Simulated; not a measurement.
## TiNb: 5 runs along one coordinate

System: TiNb (Cmmm, 2 atoms in the cell).
Method: Kohn-Sham DFT of a periodic cell, PBEsol, all-electron LAPW, scalar-relativistic, no spin polarisation.

The 5 runs differ only in the geometry, by a strain of the cell at fixed fractional positions. Against run 3, the strain is εxy = η. The structure derives from a Materials Project entry.

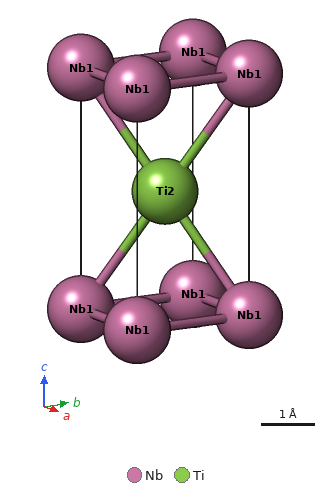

Figure 1. The structure of run 3 (ball-and-stick view of the cell of the calculation, seen slightly off an axis; atoms are numbered from 1 in the order of the input).

### Input of run 3
```yaml
crystal:
  lattice:
    - [1.64100443, -2.31804545, 0.0]
    - [1.64100443, 2.31804545, 0.0]
    - [0.0, 0.0, 4.64594597]
  atoms:
    - { symbol: Nb, position: [0.0, 0.0, 0.0] }
    - { symbol: Ti, position: [0.5, 0.5, 0.5] }
kpoints:
  mp_grid: { grid: [10, 10, 6] }
scf:
  occupations: { method: fermi_dirac, width: 0.05 }
hamiltonian:
  xc: pbesol
  pseudopotentials: { kind: all_electron, lapw: { basis_error: 0.001 } }
output:
  forces: true
  stress: true
  eigenvalues: true
```

Command:
```bash
dft run input.yaml --threads 1 --pin off --max-ram 3072MiB --backend cpu --events-out ev --progress --plain --runs-dir out
```

Lattice vectors (Å) and fractional positions of run 3:
```
   1.641004   -2.318045    0.000000
   1.641004    2.318045    0.000000
   0.000000    0.000000    4.645946
Nb  0.000000  0.000000  0.000000
Ti  0.500000  0.500000  0.500000
```

Run 2 differs from it as follows:
```diff
-    - [1.64100443, -2.31804545, 0.0]
-    - [1.64100443, 2.31804545, 0.0]
+    - [1.6641848845, -2.3344554943, 0.0]
+    - [1.6178239755, 2.3016354057, 0.0]
```

### Results, with one run withheld

| run | strain parameter η (%) | free energy per atom, from the lowest run given (meV) | pressure (GPa) |
| --- | --- | --- | --- |
| 1 | −2.0000 | 2.81 | −5.74 |
| 2 | −1.0000 | ? | ? |
| 3 | 0.0000 | 0.00 | −5.84 |
| 4 | 1.0000 | 0.71 | −5.82 |
| 5 | 2.0000 | 2.81 | −5.74 |

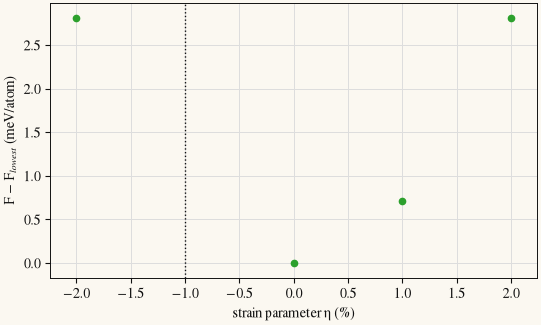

Figure 2. Free energy per atom of the runs given; the dotted line marks run 2.

What should run 2 give?

A quadratic polynomial in the coordinate, fitted to the 4 runs given, misses them by under 0.01 meV per atom. With x = η − 0.2500, it reads F = 0.047273 + 0.35145 x + 0.70182 x² (meV per atom). At run 2 it gives 0.70 meV per atom, and the run itself gives 0.71. The fit has its minimum at η = −0.0004 %.

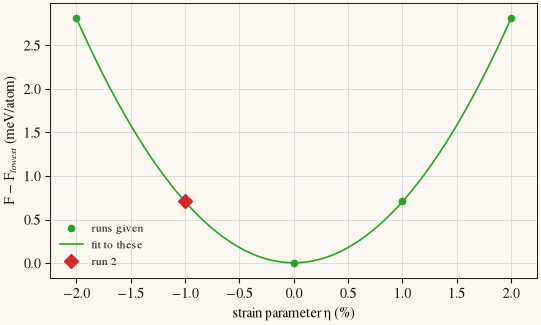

Figure 3. The fit and the withheld run.

### Output, shortened to warnings, some set-up lines, iterations and results (run 2)
```
Basis set: ecut = 231.3516853215964 eV, 287 PW (Γ), exchange–correlation at level 2
Symmetry: 4 space group operations
k-points: 208 of 600
Initial density: superposition of atomic densities (chi_scale 0.1, normalization cell, long waves kept (reshape's long-wave potential 0.00 eV rms))
[...]
SCF iter   1: F=—  HF=-127097.581405 eV  |F-HF|=—  |Δ(HF+E_count)|=         —  Δρ=6.76e-2  dr2=5.35e0  ethr=1.30e-2  ⟨swp⟩=2.0  Hψ=32050  notcnv=0
SCF iter   2: F=—  HF=-127097.326340 eV  |F-HF|=—  |Δ(HF+E_count)|=   2.55e-1  Δρ=5.82e-2  dr2=4.52e0  ethr=1.30e-2  ⟨swp⟩=2.5  Hψ=15309  notcnv=0
SCF iter   3: F=—  HF=-127096.448796 eV  |F-HF|=—  |Δ(HF+E_count)|=   8.78e-1  Δρ=1.86e-2  dr2=2.21e-1  ethr=5.38e-4  ⟨swp⟩=2.0  Hψ=26254  notcnv=0
SCF iter   4: F=—  HF=-127096.396160 eV  |F-HF|=—  |Δ(HF+E_count)|=         —  Δρ=7.95e-3  dr2=2.30e-2  ethr=5.38e-4  ⟨swp⟩=2.0  Hψ=16679  notcnv=0
SCF iter   5: F=—  HF=-127096.396291 eV  |F-HF|=—  |Δ(HF+E_count)|=   1.31e-4  Δρ=4.13e-3  dr2=1.36e-2  ethr=5.62e-5  ⟨swp⟩=2.0  Hψ=16078  notcnv=0
SCF iter   6: F=—  HF=-127096.395112 eV  |F-HF|=—  |Δ(HF+E_count)|=   1.18e-3  Δρ=9.39e-4  dr2=3.72e-4  ethr=3.32e-5  ⟨swp⟩=2.0  Hψ=15939  notcnv=0
SCF iter   7: F=—  HF=-127096.395135 eV  |F-HF|=—  |Δ(HF+E_count)|=   2.25e-5  Δρ=4.38e-4  dr2=2.32e-4  ethr=9.07e-7  ⟨swp⟩=2.0  Hψ=16078  notcnv=0
SCF iter   8: F=—  HF=-127096.395121 eV  |F-HF|=—  |Δ(HF+E_count)|=   1.41e-5  Δρ=2.47e-4  dr2=8.51e-5  ethr=5.66e-7  ⟨swp⟩=2.0  Hψ=16078  notcnv=0
SCF iter   9: F=—  HF=-127096.395110 eV  |F-HF|=—  |Δ(HF+E_count)|=   1.09e-5  Δρ=2.99e-5  dr2=5.23e-7  ethr=2.08e-7  ⟨swp⟩=2.0  Hψ=16078  notcnv=0
SCF iter  10: F=—  HF=-127096.395110 eV  |F-HF|=—  |Δ(HF+E_count)|=   1.14e-7  Δρ=2.25e-5  dr2=7.20e-7  ethr=1.27e-9  ⟨swp⟩=2.1  Hψ=16107  notcnv=0
SCF iter  11: F=—  HF=-127096.395110 eV  |F-HF|=—  |Δ(HF+E_count)|=   6.22e-8  Δρ=1.15e-5  dr2=1.86e-7  ethr=1.27e-9  ⟨swp⟩=2.0  Hψ=16078  notcnv=0
SCF iter  12: F=-127096.395110 eV  HF=-127096.395110 eV  |F-HF|=1.12e-8  |Δ(HF+E_count)|=   2.11e-8  Δρ=2.88e-6  dr2=9.62e-9  ethr=4.54e-10  ⟨swp⟩=2.0  Hψ=16078  notcnv=0
SCF 1 converged in 12 iterations: F = -127096.395110 eV  dr2 = 9.62e-9
SCF converged after 12 iterations
Free energy (F): -127096.395110 eV
Harris-Foulkes:  -127096.395110 eV  (|F-HF|=1.12e-8)
Internal energy: -127096.365642 eV  (E = F + TS)
E sigma→0 (E₀):  -127096.380376 eV
Entropy (-TS):   -0.029468 eV (-14.734 meV/atom)
Fermi energy:    16.685666 eV
--- Per-component energies (eV) ---
  E_band       = -3899.814438
  E_kinetic    = 130897.473787
  E_xc         = -4303.823418
  E_electrostatic = -253690.016011  (all electrons and nuclei)
  E_smearing   = -0.029468  (= −TS)
  E_closure    = 0.000000  (closes the sum)
  E_atoms      = -127078.359287  (free atoms, spherical and without spin; not in F)
  Σ components = -127096.395110   (vs F -127096.395110, Δ=0.00e0)
  Basis errors (estimates in eV, not in F): energy 1.8e-4 per atom: plane waves 1.3e-4 (7.2e-5 summed), levels above the bands 4.8e-24, relativity 1.3e-8, radial functions 4.0e-5, core shells 2.0e-7; eigenvalues (radial functions only) 1.2e-6; not estimated: angular momenta, meshes, grids; target …
--- Forces (eV/Å), atoms counted from 1 ---
  atom   1  Nb     0.00000000     0.00000000     0.00000000
  atom   2  Ti     0.00000000    -0.00000000     0.00000000
  max |Σ_I F_I| component: 3.45e-31 eV/Å
--- Stress (GPa, compression-positive) ---
       -6.422505       0.699409      -0.000000
        0.699409      -5.636741       0.000000
       -0.000000       0.000000      -5.408578
  P = ⅓ Tr σ = -5.8226 GPa (-58.226 kbar)
```

Cost: 5 timed runs behind this (PBEsol single point; inputs of 2 atoms) took 61 to 92 s of wall time each (median 85 s), on one thread of Intel Xeon at 2.5 GHz (Skylake/Cascade Lake). The hosts were shared, and the program was a development build.
